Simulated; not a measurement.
# The band structure of YAlSi with displaced atoms

YAlSi (space group Cmcm) with its atoms displaced at random by 0.1 Å (root mean square). The left panel holds the bands of the unchanged small cell, the right one the changed cell's states, each weighed by how much of the small cell's wave vector k it holds. For this picture levels are drawn 200 meV wide (full width at half height); dark means much weight. Lines join levels by number, so crossings can look like narrow gaps. Computed with LDA (a plane-wave cutoff of 420 eV and 4 × 4 × 4 k-points). Zero is the Fermi level.

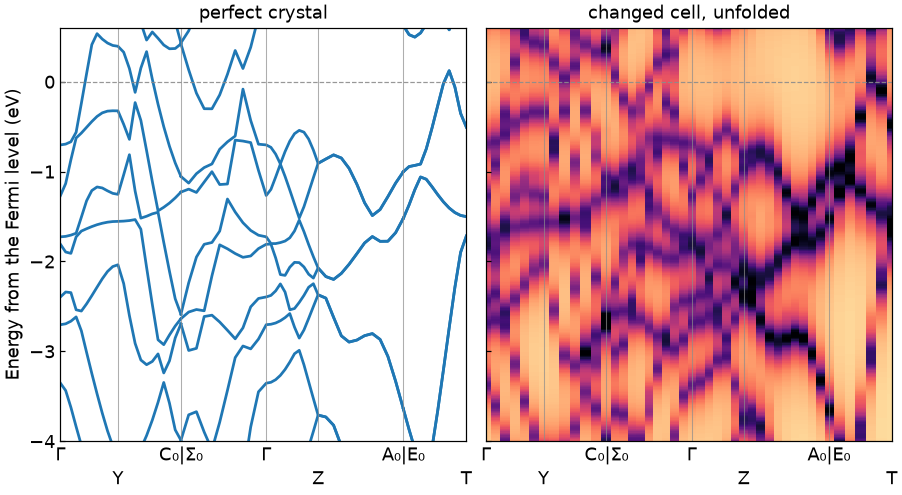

Below the Fermi level, down to −4.0 eV, 55 % of the weight still sits in levels that hold at least 0.8 of a state (levels at one energy counted together); 21 % is spread over levels that hold less than half. So the bands are blurred but not washed out by the displacements. A real crystal averages over many such arrangements, which smooths the split levels into broad bands. Spin–orbit coupling is left out.

Measured cost of the runs behind these results (LDA, YAlSi, cutoff 420 eV), all on 8 threads of Arm Neoverse V2, shared host:

| run | atoms | k-mesh | dense mesh | wall time |
| --- | --- | --- | --- | --- |
| SCF, states at listed k-points and DOS | 24 | 4×4×4 | – | 63 s |
| SCF, bands and DOS | 6 | 10×10×8 | 16×16×10 | 11 s |
